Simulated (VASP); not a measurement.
## Geometry relaxation, with input and output: Lu (part 1 of 3)

System: Lu (2 atoms in the cell).
Method: Kohn-Sham DFT of a periodic cell, r2SCAN with rVV10, VASP PAW PBE potentials, recommended, no spin polarisation (VASP 6.6.1).

The structure derives from a Materials Project entry.

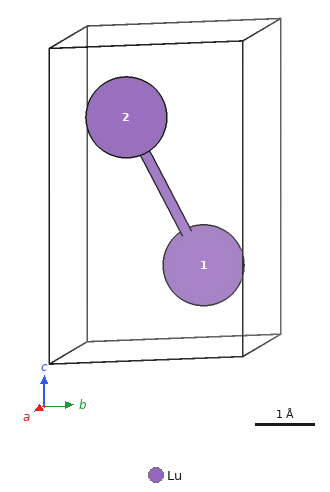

*The starting structure (ball-and-stick view of the cell of the calculation, seen slightly off an axis; atoms are numbered from 1 in the order of the input).*

Near neighbours in the crystal (not all of them lie inside the picture): Lu has 12 Lu at 3.40 to 3.52 Å.

## INCAR
```
SYSTEM = Lu
PREC     = Accurate       ! precision mode
ENCUT    = 600            ! plane-wave cutoff, eV
EDIFF    = 1E-7           ! SCF threshold, eV
ISMEAR   = 0              ! smearing method
SIGMA    = 0.1            ! smearing width, eV
LREAL    = .False.        ! projectors in reciprocal space
LASPH    = .True.         ! aspherical terms in the spheres
NELM     = 100            ! most SCF steps
ALGO     = Normal         ! electronic algorithm
ISIF     = 3              ! what is computed and relaxed
LWAVE    = .False.        ! write WAVECAR
LCHARG   = .False.        ! write CHGCAR
METAGGA  = R2SCAN         ! meta-GGA
LMIXTAU  = .True.       
LUSE_VDW = .True.       
IVDW_NL  = 2            
BPARAM   = 11.95        
CPARAM   = 0.0093       
IBRION   = 2              ! ionic algorithm
NSW      = 90             ! ionic steps
EDIFFG   = -0.005         ! ionic threshold
```

## KPOINTS
```
regular mesh
0
Gamma
  15 15 8
  0 0 0
```

## POSCAR
```
Lu
1.0
    3.5180521700      0.0000000000      0.0000000000
   -1.7590260900      3.0467225500      0.0000000000
    0.0000000000      0.0000000000      5.4460843400
Lu
2
Direct
    0.3333333300      0.6666666700      0.2500000000
    0.6666666700      0.3333333300      0.7500000000
```

Hardware: 1 thread of Intel Xeon (Sapphire Rapids), 64 GiB of memory available, shared host.

Run as:
```bash
cat potpaw_PBE.64/Lu/POTCAR > POTCAR
mpirun -np 1 vasp_std > vasp.out
```

## OSZICAR
```
N       E                     dE             d eps       ncg     rms          rms(c)
DAV:   1     0.212950615785E+03    0.21295E+03   -0.21815E+04 11442   0.611E+03
DAV:   2    -0.440005481383E+02   -0.25695E+03   -0.24795E+03  8828   0.612E+02
DAV:   3    -0.749480881375E+02   -0.30948E+02   -0.30393E+02 11178   0.137E+02
DAV:   4    -0.783635563281E+02   -0.34155E+01   -0.33832E+01 12690   0.303E+01
DAV:   5    -0.784801749879E+02   -0.11662E+00   -0.11653E+00 12742   0.562E+00    0.489E+00
DAV:   6    -0.756377221928E+02    0.28425E+01   -0.16965E+00 10842   0.189E+01    0.254E+00
DAV:   7    -0.730462373244E+02    0.25915E+01   -0.75576E-01  9688   0.757E+00    0.103E+00
DAV:   8    -0.742165742311E+02   -0.11703E+01   -0.72981E-01 10210   0.592E+00    0.270E-01
DAV:   9    -0.745875876542E+02   -0.37101E+00   -0.53035E-01  8288   0.538E+00    0.321E-01
DAV:  10    -0.746006480578E+02   -0.13060E-01   -0.19103E-02 11838   0.930E-01    0.448E-01
DAV:  11    -0.747292152763E+02   -0.12857E+00   -0.44180E-02  8500   0.209E+00    0.378E-01
DAV:  12    -0.745655907090E+02    0.16362E+00   -0.43216E-02  8306   0.134E+00    0.124E-01
DAV:  13    -0.746106829118E+02   -0.45092E-01   -0.93174E-03  8900   0.102E+00    0.864E-02
DAV:  14    -0.745954401098E+02    0.15243E-01   -0.23220E-03 10412   0.339E-01    0.623E-02
DAV:  15    -0.745958263240E+02   -0.38621E-03   -0.74292E-05 13332   0.517E-02    0.661E-02
DAV:  16    -0.745918084457E+02    0.40179E-02   -0.38335E-04  8594   0.133E-01    0.581E-02
DAV:  17    -0.745940403895E+02   -0.22319E-02   -0.29811E-03  8298   0.422E-01    0.121E-02
DAV:  18    -0.745940566610E+02   -0.16271E-04   -0.96497E-05 11902   0.669E-02    0.169E-02
DAV:  19    -0.745940614022E+02   -0.47412E-05   -0.23149E-06 11680   0.106E-02    0.175E-02
DAV:  20    -0.745940414578E+02    0.19944E-04   -0.87147E-06 10100   0.302E-02    0.320E-02
DAV:  21    -0.745940405888E+02    0.86906E-06   -0.16327E-06 12126   0.995E-03    0.379E-02
DAV:  22    -0.745940424615E+02   -0.18727E-05   -0.80743E-08  5960   0.279E-03    0.376E-02
DAV:  23    -0.745940622509E+02   -0.19789E-04   -0.10393E-06  8772   0.980E-03    0.298E-02
DAV:  24    -0.745941129407E+02   -0.50690E-04   -0.28324E-06  9108   0.150E-02    0.202E-02
DAV:  25    -0.745940948031E+02    0.18138E-04   -0.33386E-07  8054   0.728E-03    0.230E-02
DAV:  26    -0.745941171174E+02   -0.22314E-04   -0.24412E-07  6876   0.577E-03    0.196E-02
DAV:  27    -0.745941882834E+02   -0.71166E-04   -0.22730E-06  8686   0.156E-02    0.914E-03
DAV:  28    -0.745942935544E+02   -0.10527E-03   -0.63345E-06  9688   0.248E-02    0.180E-02
DAV:  29    -0.745943319985E+02   -0.38444E-04   -0.12390E-06 11022   0.890E-03    0.250E-02
DAV:  30    -0.745943592336E+02   -0.27235E-04   -0.88905E-07  9430   0.730E-03    0.300E-02
DAV:  31    -0.745943229936E+02    0.36240E-04   -0.41567E-06  9000   0.216E-02    0.250E-02
DAV:  32    -0.745942449240E+02    0.78070E-04   -0.25746E-06 10244   0.165E-02    0.121E-02
DAV:  33    -0.745942053773E+02    0.39547E-04   -0.44149E-06  8964   0.193E-02    0.252E-03
DAV:  34    -0.745941963874E+02    0.89899E-05   -0.47332E-07  6928   0.569E-03    0.860E-04
DAV:  35    -0.745941977829E+02   -0.13955E-05   -0.71061E-07  7556   0.699E-03    0.583E-04
DAV:  36    -0.745941984682E+02   -0.68526E-06   -0.23982E-07  6754   0.409E-03    0.400E-04
DAV:  37    -0.745942000009E+02   -0.15328E-05   -0.40176E-08  4458   0.197E-03    0.215E-04
DAV:  38    -0.745942004852E+02   -0.48432E-06   -0.68370E-09  4350   0.858E-04    0.185E-04
DAV:  39    -0.745942008813E+02   -0.39603E-06   -0.29659E-09  4332   0.552E-04    0.108E-04
DAV:  40    -0.745942013948E+02   -0.51354E-06   -0.19862E-09  4332   0.429E-04    0.243E-05
DAV:  41    -0.745942016462E+02   -0.25141E-06   -0.12302E-09  4308   0.333E-04    0.165E-05
DAV:  42    -0.745942015911E+02    0.55070E-07   -0.64092E-10  4296   0.208E-04
   1 F= -.74594202E+02 E0= -.74585746E+02  d E =-.745942E+02
       N       E                     dE             d eps       ncg     rms          rms(c)
DAV:   1    -0.754673240737E+02   -0.87312E+00   -0.94217E+00 13876   0.384E+01    0.663E+00
DAV:   2    -0.746364389772E+02    0.83089E+00   -0.22013E+00 12246   0.223E+01    0.276E+00
DAV:   3    -0.744948878629E+02    0.14155E+00   -0.11049E+00 13252   0.488E+00    0.755E-01
DAV:   4    -0.745740294440E+02   -0.79142E-01   -0.82999E-02 10004   0.263E+00    0.360E-01
DAV:   5    -0.745770512487E+02   -0.30218E-02   -0.11018E-01 11168   0.245E+00    0.384E-01
DAV:   6    -0.745916303068E+02   -0.14579E-01   -0.26432E-02  8834   0.112E+00    0.247E-01
DAV:   7    -0.745961150131E+02   -0.44847E-02   -0.15271E-02 15392   0.605E-01    0.159E-01
DAV:   8    -0.745957598534E+02    0.35516E-03   -0.81716E-04 10996   0.198E-01    0.518E-02
DAV:   9    -0.745953066934E+02    0.45316E-03   -0.24304E-04  9400   0.145E-01    0.350E-02
DAV:  10    -0.745954343706E+02   -0.12768E-03   -0.69033E-05 12244   0.763E-02    0.573E-03
DAV:  11    -0.745954384303E+02   -0.40597E-05   -0.85009E-06 10440   0.237E-02    0.209E-03
DAV:  12    -0.745954387981E+02   -0.36781E-06   -0.22781E-06  8966   0.134E-02    0.753E-04
DAV:  13    -0.745954323827E+02    0.64154E-05   -0.42115E-07  7256   0.559E-03    0.621E-04
DAV:  14    -0.745954296882E+02    0.26945E-05   -0.55525E-08  5056   0.249E-03    0.119E-04
DAV:  15    -0.745954288535E+02    0.83477E-06   -0.28738E-08  4716   0.178E-03    0.922E-05
DAV:  16    -0.745954288798E+02   -0.26381E-07   -0.63218E-09  4632   0.879E-04
   2 F= -.74595429E+02 E0= -.74587215E+02  d E =-.122729E-02
       N       E                     dE             d eps       ncg     rms          rms(c)
DAV:   1    -0.747537081566E+02   -0.15828E+00   -0.17273E+00 13998   0.160E+01    0.304E+00
DAV:   2    -0.745946271778E+02    0.15908E+00   -0.42764E-01 12602   0.706E+00    0.116E+00
DAV:   3    -0.745723237498E+02    0.22303E-01   -0.21973E-01 12402   0.218E+00    0.469E-01
DAV:   4    -0.745873116157E+02   -0.14988E-01   -0.16120E-02 10456   0.114E+00    0.232E-01
DAV:   5    -0.745939814459E+02   -0.66698E-02   -0.25081E-02 10744   0.129E+00    0.168E-01
DAV:   6    -0.745936888760E+02    0.29257E-03   -0.76746E-03  8776   0.682E-01    0.121E-01
DAV:   7    -0.745954399806E+02   -0.17511E-02   -0.26511E-03 13906   0.327E-01    0.756E-02
DAV:   8    -0.745958792820E+02   -0.43930E-03   -0.35579E-04 10278   0.129E-01    0.103E-02
DAV:   9    -0.745959581816E+02   -0.78900E-04   -0.60747E-05 13842   0.375E-02    0.635E-03
DAV:  10    -0.745959507836E+02    0.73980E-05   -0.40242E-06  8748   0.152E-02    0.151E-03
DAV:  11    -0.745959540253E+02   -0.32417E-05   -0.27632E-06  8902   0.157E-02    0.148E-03
DAV:  12    -0.745959545140E+02   -0.48868E-06   -0.62514E-07  8118   0.625E-03    0.133E-03
DAV:  13    -0.745959598037E+02   -0.52897E-05   -0.10071E-07  6538   0.230E-03    0.754E-05
DAV:  14    -0.745959605668E+02   -0.76312E-06   -0.34664E-08  4650   0.150E-03    0.260E-04
DAV:  15    -0.745959601771E+02    0.38973E-06   -0.69546E-09  4566   0.720E-04    0.206E-04
DAV:  16    -0.745959601304E+02    0.46703E-07   -0.31705E-09  4560   0.392E-04
   3 F= -.74595960E+02 E0= -.74587649E+02  d E =-.175854E-02
       N       E                     dE             d eps       ncg     rms          rms(c)
DAV:   1    -0.746314997538E+02   -0.35540E-01   -0.38527E-01 13918   0.764E+00    0.139E+00
DAV:   2    -0.745970340673E+02    0.34466E-01   -0.89658E-02 11922   0.366E+00    0.567E-01
DAV:   3    -0.745924688690E+02    0.45652E-02   -0.51896E-02 12940   0.106E+00    0.211E-01
DAV:   4    -0.745955073331E+02   -0.30385E-02   -0.36563E-03 10332   0.567E-01    0.969E-02
DAV:   5    -0.745959493830E+02   -0.44205E-03   -0.52046E-03 10616   0.574E-01    0.735E-02
DAV:   6    -0.745960689710E+02   -0.11959E-03   -0.16157E-03  8970   0.293E-01    0.547E-02
DAV:   7    -0.745960858442E+02   -0.16873E-04   -0.55226E-04 14136   0.133E-01    0.356E-02
DAV:   8    -0.745959041609E+02    0.18168E-03   -0.73368E-05 11192   0.589E-02    0.473E-03
DAV:   9    -0.745958808613E+02    0.23300E-04   -0.11150E-05 11408   0.208E-02    0.561E-03
DAV:  10    -0.745958946858E+02   -0.13824E-04   -0.86220E-07 10244   0.688E-03    0.135E-03
DAV:  11    -0.745958959697E+02   -0.12838E-05   -0.50600E-07  8042   0.685E-03    0.516E-04
DAV:  12    -0.745958950192E+02    0.95046E-06   -0.82663E-08  5482   0.265E-03    0.556E-04
DAV:  13    -0.745958916934E+02    0.33258E-05   -0.25728E-08  4660   0.154E-03    0.148E-04
DAV:  14    -0.745958916933E+02    0.14916E-09   -0.13419E-08  4584   0.131E-03
   4 F= -.74595892E+02 E0= -.74587628E+02  d E =-.169010E-02
       N       E                     dE             d eps       ncg     rms          rms(c)
DAV:   1    -0.745961108305E+02   -0.21914E-03   -0.23862E-03 13972   0.599E-01    0.110E-01
DAV:   2    -0.745958771170E+02    0.23371E-03   -0.56519E-04 12136   0.280E-01    0.441E-02
DAV:   3    -0.745957871723E+02    0.89945E-04   -0.31624E-04 12748   0.830E-02    0.170E-02
DAV:   4    -0.745958298719E+02   -0.42700E-04   -0.22398E-05 10372   0.440E-02    0.793E-03
DAV:   5    -0.745958585004E+02   -0.28629E-04   -0.33414E-05 10658   0.462E-02    0.600E-03
DAV:   6    -0.745958738791E+02   -0.15379E-04   -0.10083E-05  8884   0.238E-02    0.438E-03
DAV:   7    -0.745958925793E+02   -0.18700E-04   -0.34622E-06 13778   0.109E-02    0.288E-03
DAV:   8    -0.745959081569E+02   -0.15578E-04   -0.45800E-07  7954   0.481E-03    0.413E-04
DAV:   9    -0.745959104626E+02   -0.23057E-05   -0.58097E-08  4802   0.182E-03    0.593E-04
DAV:  10    -0.745959089715E+02    0.14911E-05   -0.15329E-08  4386   0.100E-03    0.158E-04
DAV:  11    -0.745959090767E+02   -0.10522E-06   -0.88083E-09  4230   0.962E-04    0.276E-05
DAV:  12    -0.745959089323E+02    0.14439E-06   -0.38116E-09  4182   0.420E-04    0.660E-05
DAV:  13    -0.745959092301E+02   -0.29784E-06   -0.22746E-09  4176   0.374E-04    0.251E-05
DAV:  14    -0.745959094741E+02   -0.24397E-06   -0.15539E-09  4170   0.246E-04    0.126E-05
DAV:  15    -0.745959094325E+02    0.41655E-07   -0.94148E-10  4176   0.225E-04
   5 F= -.74595909E+02 E0= -.74587642E+02  d E =-.170784E-02
       N       E                     dE             d eps       ncg     rms          rms(c)
DAV:   1    -0.745960235512E+02   -0.11408E-03   -0.70960E-04 11290   0.273E+00    0.635E-02
DAV:   2    -0.745959416056E+02    0.81946E-04   -0.33004E-04 12594   0.321E-01    0.395E-02
DAV:   3    -0.745958898146E+02    0.51791E-04   -0.13046E-04 14082   0.355E-01    0.129E-02
DAV:   4    -0.745958936773E+02   -0.38627E-05   -0.30830E-05 11178   0.640E-02    0.108E-02
DAV:   5    -0.745959041519E+02   -0.10475E-04   -0.92284E-06 10288   0.377E-02    0.315E-03
DAV:   6    -0.745959102299E+02   -0.60780E-05   -0.36250E-06  8950   0.172E-02    0.142E-03
DAV:   7    -0.745959170856E+02   -0.68557E-05   -0.10967E-06  9820   0.117E-02    0.855E-04
DAV:   8    -0.745959187055E+02   -0.16199E-05   -0.15609E-07  5740   0.655E-03    0.391E-04
DAV:   9    -0.745959191415E+02   -0.43601E-06   -0.66551E-08  5038   0.237E-03    0.309E-04
DAV:  10    -0.745959191747E+02   -0.33282E-07   -0.12513E-08  4494   0.112E-03
   6 F= -.74595919E+02 E0= -.74587644E+02  d E =-.974229E-05
```

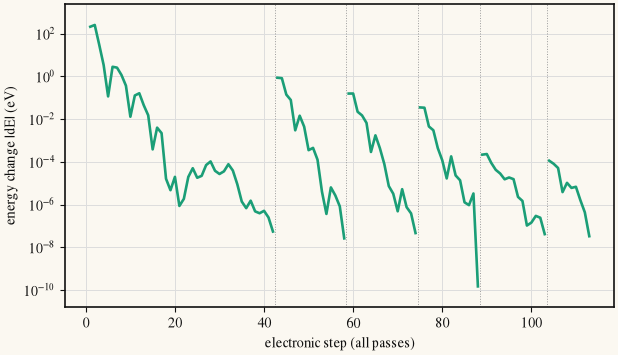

*Convergence of the self-consistent field: energy change |dE| against the electronic step. Each stretch between dotted lines is the SCF of one geometry step of a relaxation.*

The 6 ionic steps take 10 to 42 electronic steps each. The density is held fixed in the first few steps, and dE rises again when its update begins.

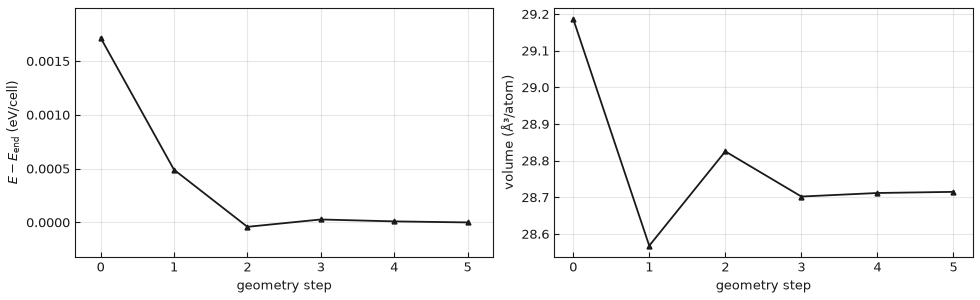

*Progress of the relaxation, step by step (steps are counted from 0).*

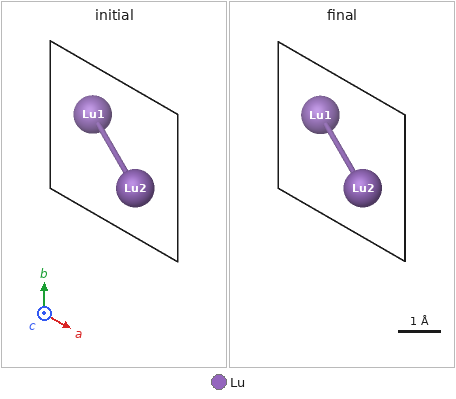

*Before (left) and after (right) the relaxation, at one scale (ball-and-stick view of the cell of the calculation, along the c axis).*

The energy falls by 1.7 meV per cell of the calculation in 5 geometry steps. All forces vanish by symmetry, so only the cell relaxes. The atoms keep their places relative to the cell (all moves are under 0.005 Å). The volume changes by −1.6 %, with a = b 3.518 → 3.495 Å (−0.6 %), c 5.446 → 5.427 Å (−0.3 %). Distances before and after: Lu1–Lu1 3.518 → 3.495 Å, Lu1–Lu2 3.397 → 3.382 Å. The space group stays P6_3/mmc (No. 194). (Atoms are counted from 1 in the order of the input.)

## Parts of OUTCAR
```
SYSTEM = Lu
   PREC = Accurate
   ENCUT = 600
   EDIFF = 1E-7
   ISMEAR = 0
   LREAL = .False.
   LASPH = .True.
   NELM = 100
   ISIF = 3
   METAGGA = R2SCAN
   IVDW_NL = 2
   BPARAM = 11.95
   IBRION = 2
   NSW = 90
   EDIFFG = -0.005

 ion  position               nearest neighbor table
   1  0.333  0.667  0.250-   2 3.40   2 3.40   2 3.40   2 3.40   2 3.40   2 3.40
   2  0.667  0.333  0.750-   1 3.40   1 3.40   1 3.40   1 3.40   1 3.40   1 3.40

  LATTYP: Found a hexagonal cell.
 ALAT       =     3.5180521700
 C/A-ratio  =     1.5480396756

  Lattice vectors:

 A1 = (   3.5180521700,   0.0000000000,   0.0000000000)
 A2 = (  -1.7590260900,   3.0467225500,   0.0000000000)
 A3 = (   0.0000000000,   0.0000000000,   5.4460843400)

Analysis of symmetry for initial positions (statically):
=====================================================================
 Subroutine PRICEL returns:
 Original cell was already a primitive cell.

 Routine SETGRP: Setting up the symmetry group for a
 hexagonal supercell.

 Subroutine GETGRP returns: Found 24 space group operations
 (whereof 12 operations were pure point group operations)
 out of a pool of 24 trial point group operations.
```

Cost: the VASP run behind this (2 atoms in its input) took 78 min on one MPI rank of Intel Xeon Platinum 8488C (Sapphire Rapids). The machine was shared with other jobs, which can slow a run.
